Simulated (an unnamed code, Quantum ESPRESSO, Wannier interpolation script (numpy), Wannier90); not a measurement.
# MoP in the unnamed code and in Quantum ESPRESSO with Wannier90, part 2 of 2

The same cell of MoP goes through two programs. Which numbers are robust?

unnamed code, and Quantum ESPRESSO with Wannier90; PBEsol, plane waves, spinors with spin–orbit coupling; Wannier interpolation.

So far. Step 4 (Berry-phase sums): On the meshes from coarse to fine the spin Hall component z:xy at 300 K reads 245, 272 and 270 (hbar/e) S/cm. The last step changes it by under 1 %. Step 5 (SCF on spinors, Quantum ESPRESSO): The run, held to time reversal, converged; its Fermi energy lies at 17.31 eV on this program's zero.

## 9. Interpolation on dense meshes

Level of this step: Wannier interpolation of PBEsol plane-wave DFT on spinors with spin-orbit coupling, PseudoDojo norm-conserving fully relativistic potentials; rigid bands, intrinsic parts (Wannier interpolation script (numpy)).

The same sums are made on Wannier90's model.

A script takes Wannier90's subspace and gauge as they are, with no iterations of its own, and reads the exact spin matrices. Pairs of states closer than 0.02 eV are damped in the spin and orbital sums (the key broadening serves the optics alone). Meshes are rounded to multiples of the Wannier mesh, and the results are averaged over the point group, which imposes its zeros and equalities. 

Input file berry.in:

```
seed = w
model = wannier90
reduce_mesh = true
fermi_energy = 17.31387
temperature = 300
threads = 2
electrons = 11
meshes = 30 30 24  60 60 48  95 95 76
outer_window = 3.17 49.8
frozen_window = 3.17 20.31
broadening = 0.2
plane = -0.0 -0.5 -0.5  0 1 0  0 0 1
plane_points = 61
node_window = 0.2
node_mesh = 14
```

Run with:

```bash
> python berry.py berry.in
```

The log of the run:

```text
Wannier interpolation of Berry-phase quantities

 bands 54, functions 26, k-points 100 (5 5 4), neighbours 8
 states in the outer window: 50 to 52; frozen: 14 to 18
 subspace: Omega_I = 23.8897 A^2 [...]; least singular value of the projections 1.12e-01; [...]; share on the trial orbitals 0.9555
 total spread 42.3542 A^2
   n      centre (A)                     spread (A^2)
   1    0.0000    0.0000    0.0000     2.6254
   2    0.0000    0.0000    0.0000     2.6254
   3    0.0000    0.0000    0.0000     2.7116
   4    0.0000    0.0000    0.0000     2.7116
   5    0.0000    0.0668    0.0000     2.6455
   6    0.0000    0.0668    0.0000     2.6455
[...]
sums are averaged over 24 operations of the point group (12 with time reversal)
 Fermi level of the model for 11 electrons at 300 K: 17.2775 eV (-36 meV from the typed one)
 model ready after 11 s

 anomalous Hall conductivity at the Fermi level (S/cm)
   mesh            T = 0: yz          zx          xy    |  T: yz          zx          xy       seconds   points summed
   30   30   24          0.0         0.0         0.0  |         0.0         0.0         0.0      23.7     21600
   60   60   48          0.0         0.0         0.0  |         0.0         0.0         0.0      14.5     13300
   95   95   76          0.0         0.0         0.0  |         0.0         0.0         0.0      43.4     40000
 mesh 30 30 24: spin Hall z:xy x:yz y:zx     281.1     237.4     118.9; orbital    2069.9    2603.7    3483.1; Nernst   0.000   0.000   0.000
 mesh 60 60 48: spin Hall z:xy x:yz y:zx     268.7     236.9      95.7; orbital    2086.5    2600.4    3482.1; Nernst   0.000   0.000   0.000
 mesh 95 95 76: spin Hall z:xy x:yz y:zx     263.1     242.0      82.8; orbital    2087.9    2600.0    3482.4; Nernst   0.000   0.000   0.000
 largest part removed by the averaging on the shifted mesh 30 30 24 (noise of model and mesh): ahc 1, shc 9, ohc 9

 at the Fermi level, T = 300 K: states below 11.000, density of states 0.779 /eV a cell
[...]
plasma energies xx yy zz (eV):    5.181    5.181    6.024
[...]
spin Hall conductivity ((hbar/e) S/cm); rows current, columns field
   x         0.0        0.0        0.0
             0.0        0.0      242.0
             0.0      -82.8        0.0
   y         0.0        0.0     -242.0
             0.0        0.0        0.0
            82.8        0.0        0.0
   z         0.0      263.1        0.0
          -263.1        0.0        0.0
             0.0        0.0        0.0
 orbital (atom-centred) Hall conductivity ((hbar/e) S/cm); rows current, columns field
   x         0.0        0.0        0.0
             0.0        0.0     2600.0
             0.0    -3482.4        0.0
   y         0.0        0.0    -2600.0
             0.0        0.0        0.0
          3482.4        0.0        0.0
   z         0.0     2087.9        0.0
         -2087.9        0.0        0.0
             0.0        0.0        0.0
[...]
curvature map on 61 x 61 points: largest |Omega| x y z (A^2)       12.5        0.0        0.0

 touching points of neighbouring bands within 0.2 eV: 7 found (2 s; the search isn't exhaustive)
    k (fractional)              lower band  E-EF (eV)  Chern number
   0.0001  -0.0001   0.2829       13      -0.057 line or unresolved
  -0.1241   0.1242   0.0000       11       0.180 line or unresolved
   0.1244  -0.1245   0.0000       11       0.180 line or unresolved
   0.1996  -0.1996   0.0000       11       0.033 line or unresolved
  -0.1997   0.1997   0.0000       11       0.033 line or unresolved
   0.2899  -0.2898   0.0000       11      -0.163 line or unresolved
  -0.2905   0.2905   0.0000       11      -0.164 line or unresolved

 done after 99 s
```

Run time: 99 s. Hardware: 2 threads of Arm Neoverse N1, shared host; peak memory 0.29 GiB; 3.1 min of CPU time.

Counting electrons on the dense mesh moves the Fermi energy by -36 meV from the typed one; the mesh and smearing of the self-consistent run and the miss of the model all enter. All sums of the script use the moved value.

The model follows the run's bands within 1.5 eV of the Fermi energy to 17 meV r.m.s. and 68 meV at worst, inside the 50 and 400 meV that were set as limits.

On the meshes from coarse to fine the spin Hall component z:xy at 300 K reads 281, 269 and 263 (hbar/e) S/cm. The last step changes it by about 2 %, so at the Fermi energy the sum has settled for this model.

## 10. Side by side

Potentials: PAW in the unnamed code, norm-conserving in Quantum ESPRESSO. Cutoffs 800 and 925.2 eV, self-consistent meshes 8×8×7 and 6×6×5, smearing 0.05 and 0.136 eV.

| quantity | unnamed code | Quantum ESPRESSO |
| --- | --- | --- |
| spin Hall conductivity ((hbar/e) S/cm) | 270 | 263 |
| miss along the path near the Fermi energy, r.m.s. (eV) | 0.02313 | 0.0168 |

The runs together, line x:yz. Table of spin Hall conductivity, x:yz by shift of the Fermi energy, zero at the neutral filling; values in (hbar/e) S/cm:

| shift of the Fermi energy (eV) | unnamed code | Quantum ESPRESSO |
| --- | --- | --- |
| -1.50 | -139 | -158 |
| -1.25 | -347 | -402 |
| -1.00 | -124 | -140 |
| -0.75 | 267 | 262 |
| -0.50 | 366 | 372 |
| -0.25 | 339 | 314 |
| 0.00 | 242 | 242 |
| 0.25 | 178 | 205 |
| 0.50 | 145 | 174 |
| 0.75 | 3.9 | 37.3 |
| 1.00 | -20.9 | 21.6 |
| 1.25 | -54.3 | 8 |
| 1.50 | -85.5 | -62.6 |

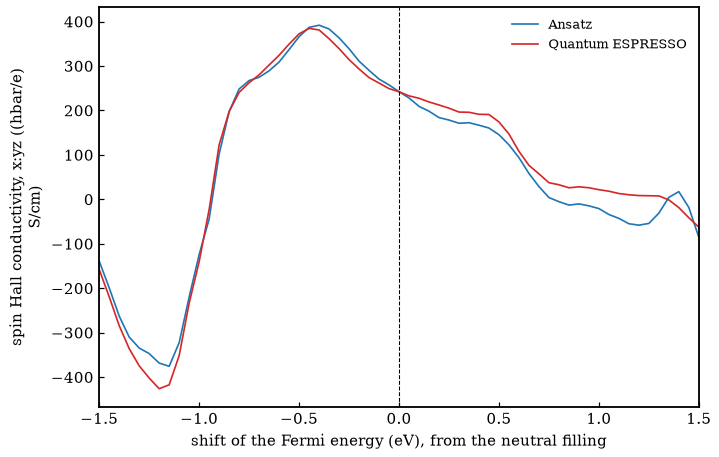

Spin Hall conductivity, x:yz against shift of the Fermi energy.

## 11. Size in conductance quanta

The volume an atom is 14.35 Å³, and its cube root, d = 2.43 Å, serves as a length scale. One conductance quantum over that length gives (e²/h)/d = 3.874×10⁻⁵ S / 2.43×10⁻⁸ cm = 1594 S/cm. The computed 263 (ħ/e) × S/cm is 0.16 of that. For a sample with a resistivity of 50 μΩ cm (σ = 2×10⁴ S/cm, a value assumed for the example) the spin Hall angle, θ = (2e/ħ) σ_s/σ, would be 2 × 263/20000 = 2.6 %; authors who leave out the factor 2 quote half of that.

## 12. Outcome

* spin Hall conductivity, the unnamed code: 270 (hbar/e) S/cm
* spin Hall conductivity, Quantum ESPRESSO: 263 (hbar/e) S/cm

In words: The spin Hall conductivities, 270 and 263, differ by 2.6 % of the larger. Over the scan the two curves (x:yz) lie furthest apart at a shift of 1.20 eV (-58.2 against 8.4), which is 16 % of the larger curve's peak. Both models are summed by one script on like meshes, so this tests the states and the Wannier functions, not the sum. The spin operators differ too: projected for the unnamed code, exact for Quantum ESPRESSO. postw90, at 0 K, on coarse meshes and at the typed Fermi energy (+36 meV from the one used above), gives a spin Hall component z:xy of 13.3 on 20×20×16; sums at 0 K on such meshes scatter, so these are rough checks. The orbital Hall values in the logs, 1916 and 2088, use the same shells but different trial orbitals. Only the intrinsic part is computed; wherever there are carriers, scattering adds side-jump and skew parts of either sign.

[Logs and program files are shortened in this print: banners, set-up blocks, solver, clock and traceback lines can be left out without a mark of their own.]

[Logs are printed without paths, hosts, clocks, repeated set-up lines and the standing remarks that a program may print on its own settings, such as how far it seeks lower states.]

[Hosts, paths, dates, database ids (printed as entryN), source tags and the programs' standing remarks are cut or masked in the printed files.]

[Where a cell is said to come from a database of computed structures, the database is the Materials Project.]

[Lattice constants of own cells that a recipe calls measured were typed without a cited source.]

[This study's Quantum ESPRESSO runs used version 7.5.]
